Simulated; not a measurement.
# BP: band gap under pressure

BP, cubic, space group F4̄3m (No. 216), with a = 4.538 Å. The cell was relaxed at a row of set volumes; bands by the unnamed code with LDA.

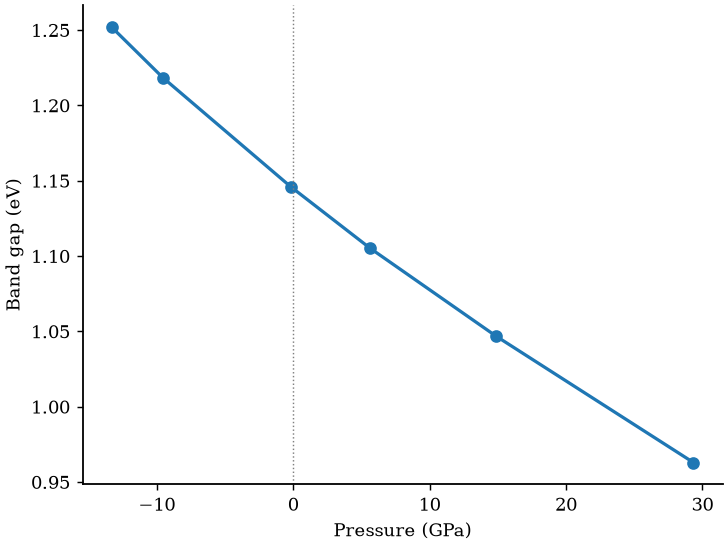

Near zero pressure the gap narrows by about 7 meV/GPa. At 29.3 GPa it has come to 0.96 eV. Negative pressure stands for a crystal that is stretched. The gap itself is probably too small, as LDA gaps mostly are.

Unless a measurement is named, the values are calculated.

Wall times in the study that this comes from, which may hold more runs than are used here (unnamed code, LDA, BP, 2 atoms, cutoff 420 eV), all on 4 threads of Arm Neoverse V2, shared host:

| run | k-mesh | dense mesh | runs | wall time |
| --- | --- | --- | --- | --- |
| SCF | 6×6×6 | – | 1 | 0.24 s |
| SCF | 10×10×10 | – | 7 | 0.35 to 0.46 s each |
| SCF, dense-mesh levels and bands, from a saved state | 10×10×10 | 18×18×18 | 5 | 1.2 to 1.3 s each |
| SCF and states at listed k-points, from a saved state | 10×10×10 | – | 18 | 0.49 to 0.88 s each |
| SCF, dense-mesh levels and bands, from a saved state | 10×10×10 | 20×20×20 | 1 | 1.3 s |
